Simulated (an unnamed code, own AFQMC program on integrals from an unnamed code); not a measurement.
# SiGeH (quartet): quantum Monte Carlo beside coupled cluster, cc-pVQZ, part 2 of 2

unnamed code, Gaussian basis, and an in-house AFQMC program on its integrals; all values are calculated; cc-pVQZ, frozen cores. Earlier steps stand in the parts before.

## (9) Phaseless AFQMC, CISD trial on ROHF

It reads the integrals that the CCSD(T) run on this determinant wrote.

Launch:

```sh
afqmc ham --method phaseless --trial cisd --walkers 200 --populations 10 --least-time 60 --time-step 0.005 --steps-per-block 50 --equilibration-blocks 28 --max-blocks 4000 --target-error 0.00018 --factor-cut 1e-05 --start spin_pure --seed 4683 --release-times 0.24,0.5,1,1.5 --release-step 0.02 --release-every 3 --taylor-order 6
```

What it wrote:

```text
orbitals 138  electrons 6 3  factors 934 of 960
reference energy -2364.79703081 Eh
CCSD correlation -0.20492224 Eh in 11 cycles, weight of the determinant in the CISD state 0.8635
energy of the start -2365.001947 Eh
 block  time / (1/Eh)  mean weight  energy / Eh
     1     0.250  0.9996  -2364.999795
     2     0.500  0.9981  -2365.001304
     3     0.750  1.0000  -2365.003183
     4     1.000  0.9991  -2365.004215
     5     1.250  1.0006  -2365.006711
     6     1.500  1.0004  -2365.008034
     7     1.750  0.9997  -2365.009499
     8     2.000  0.9995  -2365.009905
     9     2.250  1.0010  -2365.011521
    10     2.500  0.9990  -2365.012390
    11     2.750  1.0006  -2365.011973
    21     5.250  1.0004  -2365.013765
    31     7.750  1.0002  -2365.015076
    41    10.250  1.0006  -2365.012478
    51    12.750  1.0005  -2365.011011
    61    15.250  0.9999  -2365.014483
    71    17.750  0.9997  -2365.012735
    81    20.250  1.0010  -2365.014504
    91    22.750  1.0002  -2365.015529
   101    25.250  1.0006  -2365.013907
   111    27.750  0.9979  -2365.012198
   121    30.250  0.9995  -2365.012661
   131    32.750  1.0000  -2365.014662
   141    35.250  0.9999  -2365.010490
   151    37.750  0.9997  -2365.010536
   161    40.250  1.0013  -2365.012242
   171    42.750  1.0011  -2365.013269
   181    45.250  1.0002  -2365.016019
   191    47.750  0.9993  -2365.011127
   201    50.250  1.0003  -2365.012650
   211    52.750  0.9999  -2365.012889
   221    55.250  0.9981  -2365.014760
   231    57.750  0.9947  -2365.013358
   241    60.250  1.0008  -2365.017903
   251    62.750  1.0007  -2365.015885
   261    65.250  0.9997  -2365.013761
   271    67.750  0.9999  -2365.014932
   281    70.250  0.9997  -2365.010455
   291    72.750  0.9989  -2365.013991
   301    75.250  0.9997  -2365.011253
   311    77.750  1.0016  -2365.012543
   321    80.250  1.0008  -2365.011704
   331    82.750  1.0004  -2365.014768
   341    85.250  0.9997  -2365.014476
   351    87.750  0.9991  -2365.012641
   361    90.250  0.9978  -2365.012828
   371    92.750  0.9990  -2365.010982
   381    95.250  0.9991  -2365.011383
   391    97.750  0.9991  -2365.015274
   401   100.250  0.9995  -2365.012610
   411   102.750  1.0004  -2365.015077
   421   105.250  0.9995  -2365.014118
   431   107.750  0.9994  -2365.015444
error from the spread of 10 populations
released: time / (1/Eh)  energy / Eh  error  mean overlap
  0.24  -2365.013267  0.000186  0.9930
  0.50  -2365.013591  0.000144  0.9934
  1.00  -2365.013922  0.000162  0.9919
  1.50  -2365.014155  0.000168  0.9890
energy -2365.012885 +/- 0.000204 Eh
```

Energy -64355.2791 ± 0.0055 eV. Caveats: constraint bias not in the error.

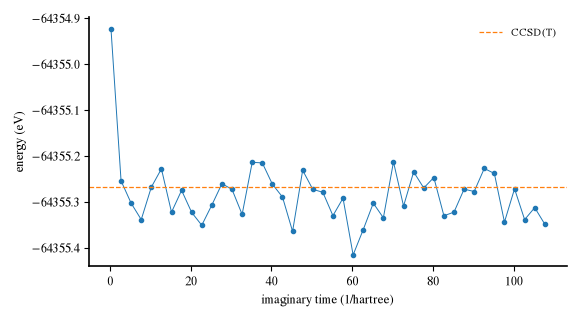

Block energies along the walk.

## (10) CCSD(T) on UHF

Contents of in.yaml:

```yaml
crystal:
  periodic: [false, false, false]
  atoms:
    - {symbol: Si, position_ang: [0.000000, 0.000000, 0.231514]}
    - {symbol: Ge, position_ang: [0.000000, 0.000000, -1.958437]}
    - {symbol: H, position_ang: [0.000000, 0.000000, 1.726924]}
basis:
  gaussian: {orbitals: cc-pVQZ}
magnetization: {spin_polarized: true, initial_magnetization: 3}
correlation: {method: ccsd_t, electrons: outside_noble_gas, hamiltonian_folder: ham}
```

Launch:

```sh
dft run in.yaml --threads 1 --pin off --events-out ev --progress --plain --max-ram 24576MiB --backend cuda --devices 0, --max-vram 18GiB
```

What it wrote (excerpt; [...] marks lines left out):

```text
Functional definition: HF
  name "HF"
  cite "Fock, Z. Phys. 61, 126 (1930) doi:10.1007/BF01340294"
  parent pbe
[...]
960 factors; integrals over basis functions are off by at most 1.3e-3 eV
[...]
mean field -64349.72320965 eV, -2364.8087101457 hartree, gradient 9.1e-6 eV, S^2 3.832486; 12 other end points of the search recorded, 0 dependent functions left out
determinant -64349.72320965 eV, -2364.8087101457 hartree, with singles and doubles -64355.14302590 eV, -2365.0078847191 hartree
determinant -64348.44977828 eV, -2364.7619124061 hartree, with singles and doubles -64354.17092865 eV, -2364.9721608041 hartree
determinant -64347.75288213 eV, -2364.7363019448 hartree, with singles and doubles -64353.44452079 eV, -2364.9454658075 hartree
determinant -64347.18892988 eV, -2364.7155770820 hartree, with singles and doubles -64352.95121289 eV, -2364.9273370766 hartree
determinant -64346.75230685 eV, -2364.6995314814 hartree, with singles and doubles -64352.37760775 eV, -2364.9062574764 hartree
determinant -64346.40340904 eV, -2364.6867097235 hartree, with singles and doubles -64352.47252088 eV, -2364.9097454697 hartree
19 core orbitals not correlated: weight in the atoms' cores, before any rotation towards them, 1.000 or more for the frozen orbitals, at most 0.000 for the correlated occupied ones
reference -64349.72320965 eV, -2364.8087101457 hartree; 6, 3 occupied and 132, 135 virtual orbitals, 960 factors
second order -4.41321331 eV of doubles, -0.00000000 eV of singles
cycle   1  -5.25490236 eV  change   -3.9e-1 eV  update   2.4e-2
[...]
cycle   9  -5.27288181 eV  change    8.4e-6 eV  update   9.9e-6
perturbative correction -0.27265601 eV, -0.0100199237 hartree
Total energy: -64355.26874747 eV, -2365.0125049017 hartree
```

It took 22 s on 1 × H100 (card shared with other runs) with 1 thread, shared host; peak host memory 2.4 GiB.

From the report: ⟨S²⟩ of the determinant 3.832 (pure quartet: 3.75); correlation -5.5455 eV; T1 0.029; largest double amplitude 0.04.

This run also writes the integrals to the folder ham.

## (11) Phaseless AFQMC, CISD trial on UHF

It reads the integrals that the CCSD(T) run on this determinant wrote.

Launch:

```sh
afqmc ham --method phaseless --trial cisd --walkers 200 --populations 10 --least-time 60 --time-step 0.005 --steps-per-block 50 --equilibration-blocks 28 --max-blocks 4000 --target-error 0.00018 --factor-cut 1e-05 --start spin_pure --seed 4683 --release-times 0.24,0.5,1,1.5 --release-step 0.02 --release-every 3 --taylor-order 6
```

What it wrote:

```text
orbitals 138  electrons 6 3  factors 934 of 960
reference energy -2364.80871015 Eh
CCSD correlation -0.19377487 Eh in 12 cycles, weight of the determinant in the CISD state 0.8603
energy of the start -2364.999720 Eh
 block  time / (1/Eh)  mean weight  energy / Eh
     1     0.250  0.9998  -2364.999193
     2     0.500  0.9987  -2365.001275
     3     0.750  0.9996  -2365.003176
     4     1.000  0.9989  -2365.004996
     5     1.250  1.0009  -2365.007095
     6     1.500  1.0004  -2365.008356
     7     1.750  1.0000  -2365.008825
     8     2.000  0.9993  -2365.009513
     9     2.250  1.0015  -2365.010498
    10     2.500  0.9988  -2365.010934
    12     3.000  1.0004  -2365.011304
    23     5.750  0.9996  -2365.012173
    34     8.500  1.0012  -2365.015417
    45    11.250  1.0005  -2365.011013
    56    14.000  0.9999  -2365.011767
    67    16.750  0.9994  -2365.015020
    78    19.500  0.9998  -2365.013533
    89    22.250  1.0001  -2365.013094
   100    25.000  0.9988  -2365.015641
   111    27.750  0.9979  -2365.015375
   122    30.500  1.0005  -2365.011306
   133    33.250  1.0003  -2365.014743
   144    36.000  1.0016  -2365.012857
   155    38.750  1.0003  -2365.010272
   166    41.500  1.0010  -2365.012258
   177    44.250  0.9995  -2365.012429
   188    47.000  1.0017  -2365.011156
   199    49.750  0.9990  -2365.017143
   210    52.500  0.9982  -2365.013769
   221    55.250  0.9973  -2365.013933
   232    58.000  1.0001  -2365.011389
   243    60.750  0.9988  -2365.015285
   254    63.500  1.0001  -2365.011861
   265    66.250  1.0004  -2365.016289
   276    69.000  0.9995  -2365.015034
   287    71.750  0.9997  -2365.012563
   298    74.500  1.0001  -2365.014378
   309    77.250  0.9992  -2365.013786
   320    80.000  1.0017  -2365.010891
   331    82.750  1.0006  -2365.014072
   342    85.500  1.0008  -2365.014822
   353    88.250  1.0002  -2365.010921
   364    91.000  0.9997  -2365.011759
   375    93.750  1.0019  -2365.013246
   386    96.500  1.0013  -2365.015967
   397    99.250  0.9986  -2365.013336
   408   102.000  1.0019  -2365.010188
   419   104.750  1.0012  -2365.014285
   430   107.500  1.0015  -2365.014121
   441   110.250  0.9997  -2365.012819
   452   113.000  0.9985  -2365.011622
   463   115.750  0.9997  -2365.017691
error from the spread of 10 populations
released: time / (1/Eh)  energy / Eh  error  mean overlap
  0.24  -2365.013613  0.000221  0.9924
  0.50  -2365.013923  0.000232  0.9910
  1.00  -2365.014532  0.000126  0.9816
  1.50  -2365.014165  0.000660  0.9701
energy -2365.013246 +/- 0.000312 Eh
```

Energy -64355.2889 ± 0.0085 eV. Caveats: constraint bias not in the error; error above the target.

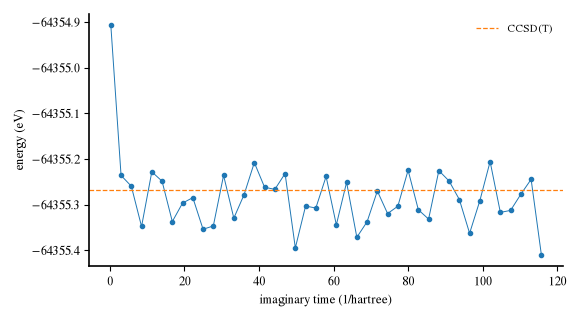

Block energies along the walk.

## (12) All levels side by side

On the ROHF determinant, counted from CCSD(T) (a yardstick, not exact):

```
                                               level  energy (eV)  from CCSD(T) (kcal/mol)  statistical error (kcal/mol)
                                                  HF  -64349.4054                  +135.18                                       
                                                 MP2  -64354.2442                   +23.59                                       
                                                CCSD  -64354.9816                    +6.59                                       
                                             CCSD(T)  -64355.2673                     0.00                                       
Phaseless AFQMC, CISD trial, step 0.005, 200 walkers  -64355.2791                    -0.27                          0.13
```

On the UHF determinant, counted from CCSD(T) (a yardstick, not exact):

```
                                               level  energy (eV)  from CCSD(T) (kcal/mol)  statistical error (kcal/mol)
                                                  HF  -64349.7232                  +127.88                                       
                                                 MP2  -64354.1364                   +26.11                                       
                                                CCSD  -64354.9961                    +6.29                                       
                                             CCSD(T)  -64355.2687                     0.00                                       
Phaseless AFQMC, CISD trial, step 0.005, 200 walkers  -64355.2889                    -0.47                          0.20
```

The functionals' totals stand on their own zeros and serve differences with other points: PBE -64396.609 eV; r2SCAN -64408.161 eV; PBE0 -64398.714 eV; B3LYP -64410.885 eV; wB97M-V -64405.235 eV; B2PLYP -64394.538 eV.

## (13) What came out

The summary covers parts 1 to 2.

| quantity | value |
| --- | --- |
| Phaseless AFQMC, CISD trial on ROHF from CCSD(T) | -0.27 ± 0.13 kcal/mol |
| Phaseless AFQMC, CISD trial on UHF from CCSD(T) | -0.47 ± 0.20 kcal/mol |

What this shows: On ROHF the phaseless walk with the CISD trial lies -0.27 kcal/mol from CCSD(T), within three error bars. On UHF the phaseless walk with the CISD trial lies -0.47 kcal/mol from CCSD(T), within three error bars. Error bars are statistical and leave out the constraint, the time step and what remains of the start.

Hardware for the timed runs behind this: one NVIDIA H100 GPU (processor not recorded). Some GPUs were shared with other jobs. The unnamed code was a development build.
